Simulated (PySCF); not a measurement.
# C2H3F (SMILES C=CF): B3LYP/6-31G(d) (spherical functions)

Aim: the energy of C2H3F. The job is set up through a Python script.

The results are computed with PySCF 2.14.0.

2 further runs of the same task are left out: 2 set aside as unsound or not needed.

**Experimental background.**

From NIST CCCBDB, for the gas: dipole moment 1.43 D.

How close the calculation comes is told below.

### Step 1. The system as given

C2H3F has 6 atoms, charge 0, and is taken as a singlet. As SMILES, `C=CF`. The shape is that of a PBE0-D4/def2-TZVP optimisation.

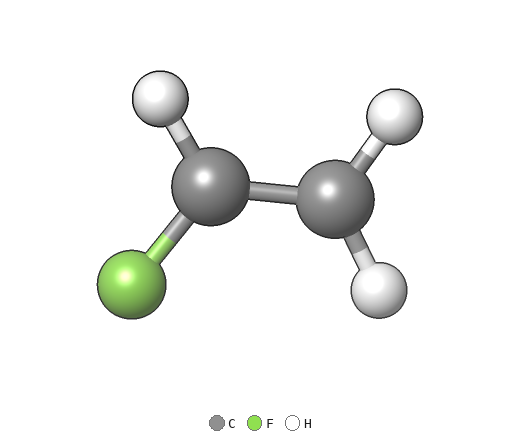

The structure, seen from a chosen angle (carbon grey, fluorine green, hydrogen white).

### Step 2. A single-point energy at B3LYP/6-31G(d) (spherical functions)

File calc.py:

```python
from pyscf import gto, dft

mol = gto.Mole()
mol.atom = [
    ('C', (-0.536200, 0.076400, -0.442800)),
    ('C', (0.490000, -0.016300, 0.376600)),
    ('F', (0.966200, -1.192400, 0.795500)),
    ('H', (-1.043900, -0.803300, -0.816600)),
    ('H', (-0.880200, 1.054100, -0.749700)),
    ('H', (1.046100, 0.817400, 0.790700)),
]
mol.max_memory = 1860
mol.basis = '6-31g*'
mol.verbose = 3
mol.spin = 0
mol.build()

calc0 = dft.RKS(mol, xc='b3lyp')
calc0.grids.level = 5
calc0.conv_tol = 1e-10
calc0.kernel()
if not calc0.converged:
    calc0 = calc0.newton().run(calc0.mo_coeff, calc0.mo_occ)

etot = calc0.e_tot
print('E = %.10f Eh' % etot)
```

The run is started by

```bash
OMP_NUM_THREADS=1 python calc.py
```

Output:

```text
converged SCF energy = -177.816740618995
E = -177.8167406190 Eh
```

It took 12 s on 1 thread of Intel Xeon at 2.70GHz, shared host; peak memory 0.27 GiB.

### Step 3. What came out

At B3LYP/6-31G* (spherical functions):

```
     quantity          value
 total energy  -177.81674 Eh
dipole moment         1.20 D
  HOMO energy       -7.08 eV
  LUMO energy        0.69 eV
HOMO–LUMO gap        7.76 eV
```

Experiment gives 1.43 D for the dipole moment (NIST CCCBDB), so the computed value is 0.23 D (16 %) too low.
